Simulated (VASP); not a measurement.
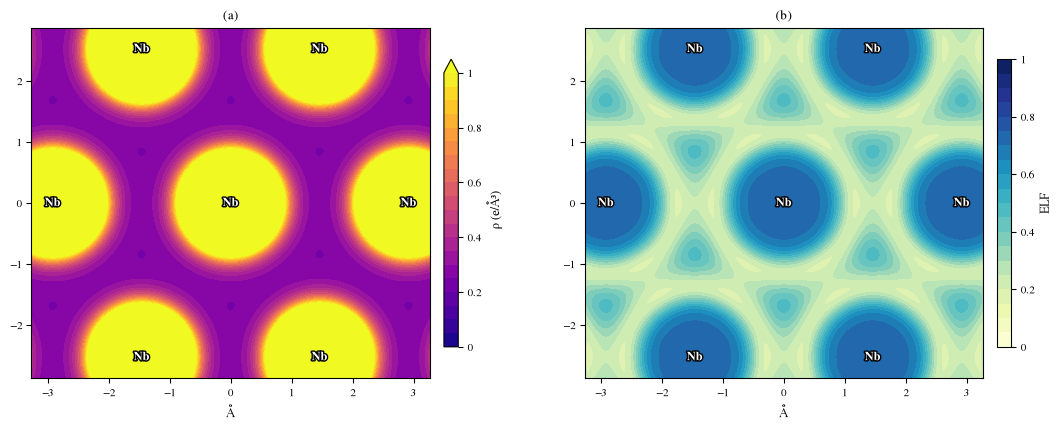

Figure. Nb. (a) valence electron density; (b) ELF on the (111) plane of the conventional cell.

Space group Fm-3m; changed on purpose from its base cell (Ta replaced by Nb, lengths x 0.979, strained and moved within the space group); computed pressure about 12 GPa in this cell.

Level of theory: VASP Kohn-Sham DFT of a periodic cell, PBE, VASP PAW PBE potentials, recommended in VASP.

Q: Describe what can be read from this map.

A: The plane passes through Nb nuclei. Nb–Nb (2.92 Å): ρ is about 0.27 e/Å³ halfway; the ELF is about 0.25 at the midpoint; no localised pair shows between them. Between the atoms the lowest density in this plane is 0.25 e/Å³. The features right at Nb lie inside the PAW spheres, where the map follows smoothed inner orbitals and isn't to be read closely.

The PBE single point behind this needed 13 s (wall time) on one MPI rank of Intel Xeon 6975P-C (Granite Rapids). Command: `mpirun -np 1 vasp_std > vasp.out`. The host was shared with other jobs, which can slow a run.
